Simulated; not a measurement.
# LiRh: single-point calculation

LiRh (P-6m2, 2 atoms in the cell), computed with DFT r2SCAN, scalar-relativistic, plane waves, PAW, spin-polarised.

The structure derives from a Materials Project entry. It belongs to a series of runs on one base structure; here: the database's cell and atoms. Figures and captions count atoms from 1; the log counts them from 0 in places.

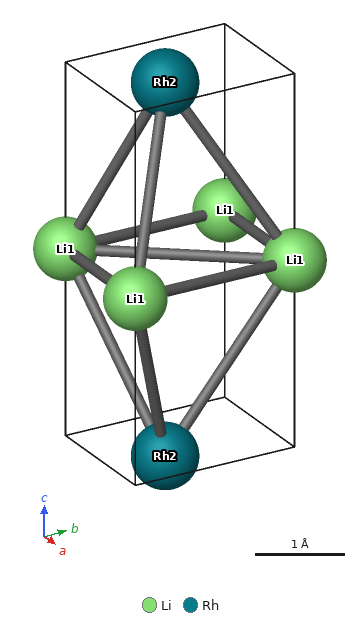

Fig. 1: The input geometry (ball-and-stick view of the cell of the calculation, seen slightly off an axis; atoms are numbered from 1 in the order of the input).

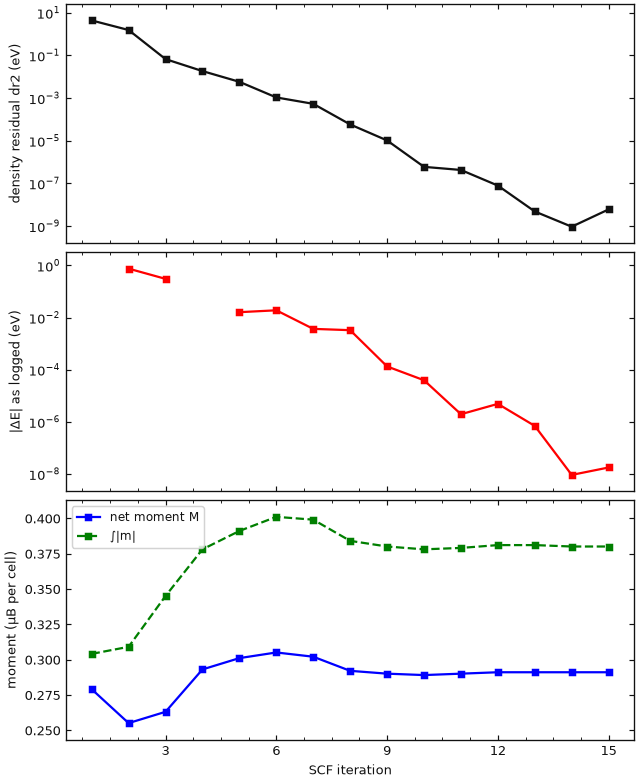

Fig. 2: Convergence of the self-consistent field: density residual dr2, size of the energy change and magnetic moment against the SCF iteration. The residual comes down, with one marked jump up, by a factor of about 6, at step 15. The net moment stays at 0.3 μB per cell.

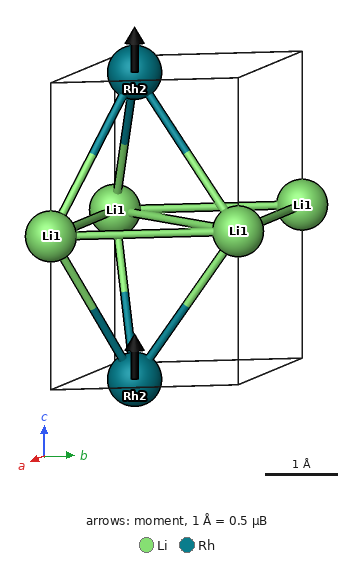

Fig. 3: Magnetic moments of the sites as black arrows (ball-and-stick view of the cell of the calculation, seen slightly off an axis; atoms are numbered from 1 in the order of the input); small moments hardly show. The run is collinear, so the axis drawn is arbitrary. Site moments: Rh2 (0.33 μB). They are counted near the atoms and needn't add up to the moment of the cell.

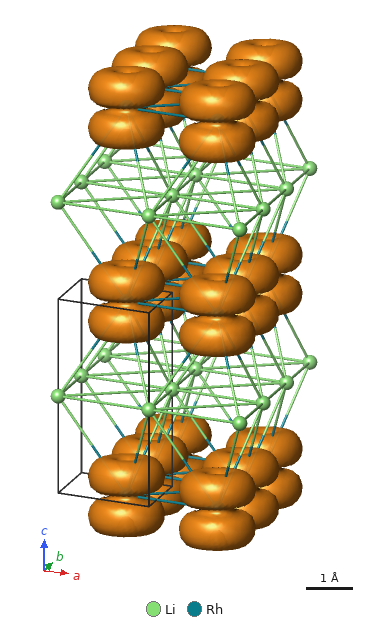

Fig. 4: Isosurface of the magnetisation density (up minus down) at +0.03 e/Å³ (orange), seen slightly off an axis. Sticks mark near contacts. The outline is the cell set on symmetry axes. The cell of the calculation (2 atoms) carries 0.3 μB net. Core electrons are frozen (PAW), so the fields are smoothed inside the atomic spheres.

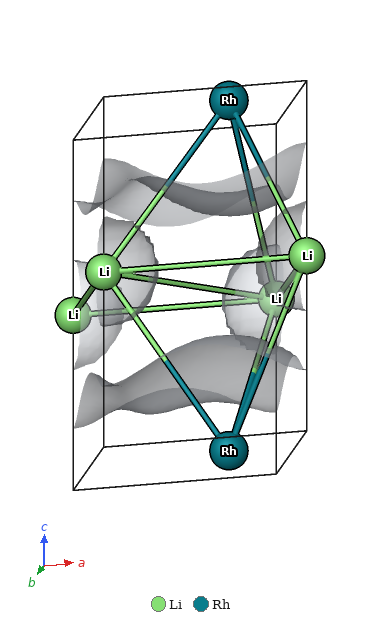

Fig. 5: Isosurface of the valence pseudo-density at 0.2 e/Å³ (grey), seen at an oblique angle. Sticks mark near contacts. The outline is the cell set on symmetry axes. At this value the density is joined into sheets; it holds about 95 % of the electrons treated as valence (semicore included). It is pinched off along the Li–Rh (2.65 Å) and Li–Li (2.65 Å) contacts. On the grid the lowest density along these lines, outside the cores, is 0.12 e/Å³ (Li–Rh, 2.65 Å), 0.39 e/Å³ (Rh–Rh, 2.65 Å) and 0.06 e/Å³ (Li–Li, 2.65 Å).

The input and output of the run follow.

**Input file**
```yaml
crystal:
  lattice:
    - [2.6523004602, 0.0, 0.0]
    - [-1.3261502301, 2.296959577, 0.0]
    - [0.0, 0.0, 4.32660441]
  atoms:
    - { symbol: Li, position: [0.0, 0.0, 0.5] }
    - { symbol: Rh, position: [0.66666667, 0.33333333, 0.0], spin: 0.35 }
basis:
  ecutwfc: 500
kpoints:
  mp_grid: { grid: [18, 18, 10] }
hamiltonian:
  xc: r2scan
scf:
  occupations: { method: gaussian, width: 0.1 }
output:
  forces: true
  stress: true
  eigenvalues: true
  populations: true
  write_density: true
  write_potential: true
  elf: true
  volumetric_format: npy
magnetization:
  spin_polarized: true
```

Command:
```bash
dft run input.yaml --threads 1 --pin off --max-ram 2560MiB --backend cpu --events-out ev --progress --plain --runs-dir out
```

**The program's output**
```
Engine: dft, x86_64-unknown-linux-gnu
Pseudopotentials: kind: paw
Pseudopotential: Li, paw, valence charge 3, recommended cutoff 500 eV (meta_gga), Li.paw
Pseudopotential: Rh, paw, valence charge 17, recommended cutoff 500 eV (meta_gga), Rh.paw
Functional definition: r2SCAN
  parameter k0 = 0.174
  parameter k1 = 0.065
  parameter a1 = 4.9479
  exchange = r2scan_x(k0 = k0, k1 = k1, a1 = a1)
  correlation = r2scan_c
Crystal: 2 atoms, lattice volume = 26.359 Å³
Basis set: ecut = 500 eV, 687 PW (Γ), exchange–correlation on 80×80×128 points (64 copies of the dense FFT grid, shifted against one another)
Bands: 15, of which v1, the nominal top of the filled ones, is band 10 counted from 1 (9 counted from 0)
Symmetry: 12 space group operations
Space group: P-6m2 (ITA 187), of the structure as read, at distance tolerance 3.0e-5 Å
Magnetic group: BNS 187.209 (UNI 1439), of the structure as read, at distance tolerance 3.0e-5 Å
k-points: 222 of 3240 (time reversal used)
Non-local potential: Li, projectors of the file, l = 0: 3, l = 1: 2, l = 2: 1
Non-local potential: Rh, projectors of the file, l = 0: 3, l = 1: 2, l = 2: 2, l = 3: 1
PAW form: soft (Blöchl's): semilocal exchange-correlation on the pseudo side does not see the compensation charge
PAW frozen core: Rh, regenerated for the run's functional (the file was generated under x = pbe(κ = 0.804, μ = 0.2195149727645171), c = pbe(β = 0.06672455060314922))
PAW one-centre angular grid: Li, 302 points (default); XC on 327 of its mesh's 2665 points in the sphere
PAW one-centre angular grid: Rh, 590 points (default); XC on 160 Gauss nodes
Initial density: superposition of atomic densities (chi_scale 0.1, normalization cell, long waves kept (reshape's long-wave potential 0.00 eV rms))
Starting moments: Σ|m| = 0.35 μB on 1 of 2 sites
Initial wavefunctions: pseudopotential atomic-orbital guess
Functional: x = r2scan, c = r2scan; τ floored in thin density (d = 2e-4 eV/Å³)
SCF iter   1: F=—  HF=-6621.764826 eV  |F-HF|=—  |Δ(HF+E_count)|=         —  Δρ=5.30e-2 (↑5.30e-2 ↓5.16e-2)  dr2=4.36e0  dr2_τ=2.71e-2  dr2_m=5.12e-3  M=0.279 μB ∫|m|=0.304 μB  β_m=1.00  ethr=3.10e-3  ⟨swp⟩=5.1  Hψ=32017  notcnv=0
Mixer restart at iter 1: flushing history
preconditioner: auto → none  [metal: Δε(μ)=0.005 eV  Ē_g=10.133 eV  σ=0.100 eV  W_gap=0.03  n_scr=2 (ndim 8)  ℏωp=22.9 eV  f_vac=0.000  D(μ)=1.86/eV (n_scr^D=22)  sad-step TF]
SCF iter   2: F=—  HF=-6621.009361 eV  |F-HF|=—  |Δ(HF+E_count)|=   7.55e-1  Δρ=3.04e-2 (↑3.04e-2 ↓3.02e-2)  dr2=1.55e0  dr2_τ=8.30e-3  dr2_m=1.75e-3  M=0.255 μB ∫|m|=0.309 μB  β_m=1.00  ethr=3.10e-3  ⟨swp⟩=2.9  Hψ=14525  notcnv=0  defer=283  κ⁻¹=1.0e0(r=1)
SCF iter   3: F=—  HF=-6620.703109 eV  |F-HF|=—  |Δ(HF+E_count)|=   3.06e-1  Δρ=9.75e-3 (↑9.75e-3 ↓9.37e-3)  dr2=6.70e-2  dr2_τ=9.95e-4  dr2_m=2.97e-4  M=0.263 μB ∫|m|=0.345 μB  β_m=1.00  ethr=3.10e-3  ⟨swp⟩=2.8  Hψ=12187  notcnv=0  defer=282  κ⁻¹=2.5e-2(r=2)
SCF iter   4: F=—  HF=-6620.715548 eV  |F-HF|=—  |Δ(HF+E_count)|=         —  Δρ=6.72e-3 (↑6.72e-3 ↓5.56e-3)  dr2=1.84e-2  dr2_τ=6.17e-4  dr2_m=4.71e-4  M=0.293 μB ∫|m|=0.378 μB  β_m=1.00  ethr=3.35e-4  ⟨swp⟩=2.1  Hψ=10762  notcnv=0  defer=285
Mixer restart at iter 4: flushing history
SCF iter   5: F=—  HF=-6620.731696 eV  |F-HF|=—  |Δ(HF+E_count)|=   1.61e-2  Δρ=3.72e-3 (↑3.72e-3 ↓3.37e-3)  dr2=5.78e-3  dr2_τ=1.53e-4  dr2_m=9.72e-5  M=0.301 μB ∫|m|=0.391 μB  β_m=1.00  ethr=9.18e-5  ⟨swp⟩=1.9  Hψ=9599  notcnv=0  defer=285  κ⁻¹=1.0e0(r=1)
SCF iter   6: F=—  HF=-6620.750660 eV  |F-HF|=—  |Δ(HF+E_count)|=   1.90e-2  Δρ=1.22e-3 (↑1.05e-3 ↓1.22e-3)  dr2=1.07e-3  dr2_τ=2.24e-5  dr2_m=1.64e-5  M=0.305 μB ∫|m|=0.401 μB  β_m=1.00  ethr=2.89e-5  ⟨swp⟩=2.2  Hψ=10473  notcnv=0  defer=285  κ⁻¹=7.1e-2(r=2)
SCF iter   7: F=—  HF=-6620.754341 eV  |F-HF|=—  |Δ(HF+E_count)|=   3.68e-3  Δρ=8.10e-4 (↑6.00e-4 ↓8.10e-4)  dr2=5.37e-4  dr2_τ=6.10e-6  dr2_m=2.86e-5  M=0.302 μB ∫|m|=0.399 μB  β_m=1.00  ethr=5.34e-6  ⟨swp⟩=2.2  Hψ=9571  notcnv=0  defer=288  κ⁻¹=4.3e-3(r=3)
SCF iter   8: F=—  HF=-6620.757618 eV  |F-HF|=—  |Δ(HF+E_count)|=   3.28e-3  Δρ=3.84e-4 (↑1.69e-4 ↓3.84e-4)  dr2=5.79e-5  dr2_τ=6.44e-7  dr2_m=5.81e-6  M=0.292 μB ∫|m|=0.384 μB  β_m=1.00  ethr=2.68e-6  ⟨swp⟩=2.0  Hψ=11099  notcnv=0  defer=288  κ⁻¹=3.7e-4(r=4)
SCF iter   9: F=—  HF=-6620.757751 eV  |F-HF|=—  |Δ(HF+E_count)|=   1.33e-4  Δρ=1.55e-4 (↑1.11e-4 ↓1.55e-4)  dr2=1.03e-5  dr2_τ=1.04e-7  dr2_m=5.00e-7  M=0.290 μB ∫|m|=0.380 μB  β_m=1.00  ethr=2.90e-7  ⟨swp⟩=2.2  Hψ=9144  notcnv=0  defer=288  κ⁻¹=2.1e-4(r=5)
SCF iter  10: F=—  HF=-6620.757790 eV  |F-HF|=—  |Δ(HF+E_count)|=   3.93e-5  Δρ=8.13e-5 (↑8.13e-5 ↓4.10e-5)  dr2=5.95e-7  dr2_τ=6.56e-8  dr2_m=8.08e-7  M=0.289 μB ∫|m|=0.378 μB  β_m=1.00  ethr=5.13e-8  ⟨swp⟩=2.2  Hψ=10525  notcnv=0  defer=290  κ⁻¹=1.8e-5(r=6)
SCF iter  11: F=—  HF=-6620.757792 eV  |F-HF|=—  |Δ(HF+E_count)|=   1.95e-6  Δρ=6.55e-5 (↑6.55e-5 ↓3.62e-5)  dr2=4.25e-7  dr2_τ=4.42e-8  dr2_m=5.47e-7  M=0.290 μB ∫|m|=0.379 μB  β_m=1.00  ethr=2.98e-9  ⟨swp⟩=2.5  Hψ=10970  notcnv=0  defer=290  κ⁻¹=2.5e-6(r=7)
SCF iter  12: F=—  HF=-6620.757797 eV  |F-HF|=—  |Δ(HF+E_count)|=   4.87e-6  Δρ=2.38e-5 (↑1.63e-5 ↓2.38e-5)  dr2=7.87e-8  dr2_τ=7.75e-9  dr2_m=8.30e-8  M=0.291 μB ∫|m|=0.381 μB  β_m=1.00  ethr=2.13e-9  ⟨swp⟩=2.3  Hψ=11578  notcnv=0  defer=290  κ⁻¹=1.4e-7(r=8)
SCF iter  13: F=—  HF=-6620.757797 eV  |F-HF|=—  |Δ(HF+E_count)|=   6.93e-7  Δρ=3.69e-6 (↑3.68e-6 ↓3.69e-6)  dr2=4.81e-9  dr2_τ=1.29e-10  dr2_m=4.20e-10  M=0.291 μB ∫|m|=0.381 μB  β_m=1.00  ethr=3.94e-10  ⟨swp⟩=2.0  Hψ=11168  notcnv=0  defer=290  κ⁻¹=3.6e-7(r=8)
SCF iter  14: F=—  HF=-6620.757797 eV  |F-HF|=—  |Δ(HF+E_count)|=   9.13e-9  Δρ=2.73e-6 (↑2.73e-6 ↓2.69e-6)  dr2=9.29e-10  dr2_τ=1.11e-10  dr2_m=1.27e-9  M=0.291 μB ∫|m|=0.380 μB  β_m=1.00  ethr=2.40e-11  ⟨swp⟩=2.0  Hψ=11163  notcnv=0  defer=290  κ⁻¹=7.7e-7(r=8)
SCF iter  15: F=-6620.757797 eV  HF=-6620.757797 eV  |F-HF|=8.87e-10  |Δ(HF+E_count)|=   1.76e-8  Δρ=2.52e-6 (↑2.52e-6 ↓1.70e-6)  dr2=6.03e-9  dr2_τ=7.10e-11  dr2_m=8.35e-11  M=0.291 μB ∫|m|=0.380 μB  ethr=4.64e-12  ⟨swp⟩=7.4  Hψ=39480  notcnv=0
SCF 1 converged in 15 iterations: F = -6620.757797 eV  dr2 = 6.03e-9
  greatest PAW one-centre occupation: 1.000 electrons in one spin orbital (limit 2), on the Rh atom at site 1 (counted from 0), in its partial waves of l = 1
this state was not tested for a lower state beside it, because the mixer in use, unlike msr1, does not test its closes by its own steps (another_mixer; see scf.mixing.algorithm and scf.lower_state_search)
SCF converged after 15 iterations
Magnetization: 0.2908 μB (10.1454 up, 9.8546 down)
Absolute magnetization: 0.3792 μB (∫|ρ↑−ρ↓|, with the PAW one-centre terms)
Spin contamination: 0.0051 ħ² per cell (⟨S²⟩ above its minimum at these occupations)
Per-site moments (μB) at R_I (Å): [(-0.017408806362659096, 1.0933021017810411), (0.3261112795101736, 1.0933021017810411)]
Free energy (F): -6620.757797 eV
Harris-Foulkes:  -6620.757797 eV  (|F-HF|=8.87e-10)
Internal energy: -6620.752634 eV  (E = F + TS)
E sigma→0 (E₀):  -6620.755216 eV
Entropy (-TS):   -0.005163 eV (-2.582 meV/atom)
Fermi energy:    12.332549 eV
--- Per-component energies (eV) ---
  E_band       = -315.156565
  E_kinetic    = 596.057857
  E_local      = -2555.784738  (includes V_loc(G=0)·N_el)
  E_nonlocal   = 323.499443
  E_hartree    = 959.801814
  E_xc         = -227.120651
  E_vxc        = -329.464679  (∫ρ·V_xc dr)
  E_paw        = -3626.667992  (= ΣΔE_a)
  E_vpaw       = -291.683743  (= ΣTr[D̂ρ^β])
  E_aug_tail   = 0.000489  (compensation charges beyond the density's cutoff)
  E_vtau       = 22.619876  (kinetic-family band-sum trace: ∫τ·v_τ [+ j·A + Jᵃ·Aᵃ] dr)
  E_ewald      = -2090.168898
  E_core_change = -0.369959  (= ΣΔE_core)
  E_smearing   = -0.005163  (= −TS)
  E_closure    = -0.000000  (closes the sum)
  Σ components = -6620.757797   (vs F -6620.757797, Δ=0.00e0)
--- Forces (eV/Å), atoms counted from 1 ---
  atom   1  Li    -0.00000000    -0.00000000     0.00000000
  atom   2  Rh     0.00000000    -0.00000000     0.00000000
  max |Σ_I F_I| component: 1.16e-17 eV/Å
--- Stress (GPa, compression-positive) ---
       -1.168849      -0.000000       0.000000
        0.000000      -1.168849       0.000000
        0.000000       0.000000       0.020220
  P = ⅓ Tr σ = -0.7725 GPa (-7.725 kbar)
--- Band table (eV; the first three rows and the last of 444) ---
  k-point 0 ↑: bands = ["-68.0921", "-35.0274", "-34.8996", "-34.8996", "-34.5404", "6.1986", "8.5161", "10.0944", "10.0944", "12.2865", "12.2865", "13.1923", "20.5527", "30.5782", "32.0287"]
  k-point 1 ↑: bands = ["-68.0921", "-35.0315", "-34.8996", "-34.8996", "-34.5361", "6.2283", "8.5618", "10.0951", "10.0951", "12.2834", "12.2834", "12.9435", "20.9067", "30.5465", "32.0194"]
  k-point 2 ↑: bands = ["-68.0921", "-35.0421", "-34.8996", "-34.8996", "-34.5252", "6.3059", "8.7073", "10.0971", "10.0971", "12.2753", "12.2753", "12.3217", "21.8388", "30.4456", "31.9765"]
  k-point 221 ↓: bands = ["-67.6447", "-35.0684", "-35.0657", "-34.4873", "-34.4661", "9.6230", "9.8328", "10.0110", "10.0359", "11.6721", "16.2838", "18.9968", "20.3539", "21.3635", "21.9450"]
--- Löwdin populations: 2 sites ---
  site symbol       q [e]    m [muB]
     0     Li      2.4995    -0.0211
     1     Rh     17.3412     0.3269
  spilling = 0.007964 (of n_electrons = 20.000000)
```

**File populations.tsv**
```
# site	symbol	l	j	q_up	q_dn
# orbitals = lowdin
# n_electrons = 20.000000
# spilling = 0.007964
0	Li	0_1S	-	0.975690	0.975619
0	Li	0_2S	-	0.263537	0.284689
1	Rh	0_4S	-	0.993399	0.993451
1	Rh	0_5S	-	0.453823	0.463927
1	Rh	1_4P	-	2.995810	2.996091
1	Rh	2_4D	-	4.391019	4.053655
```

**Summary**

```tsv
quantity	value
outcome	converged
space group (tolerance 0.01 Å)	P-6m2 (187)
electrons treated	20
free energy	−6620.7578 eV
Fermi energy	12.333 eV
gap on the k-point mesh	none (metallic)
net moment of the cell	0.29 μB
integrated absolute moment	0.38 μB
pressure	−0.77 GPa
largest force (length of the vector)	under 0.001 eV/Å
hardware	1 thread of Intel Xeon @ 2.50GHz (Skylake/Cascade Lake), 189 GiB of memory available, shared host
wall time	2 min
peak memory	0.59 GiB
```

**Remarks**

The electronic state found may not be the lowest one. The program warns: the state was not tested for a lower one.
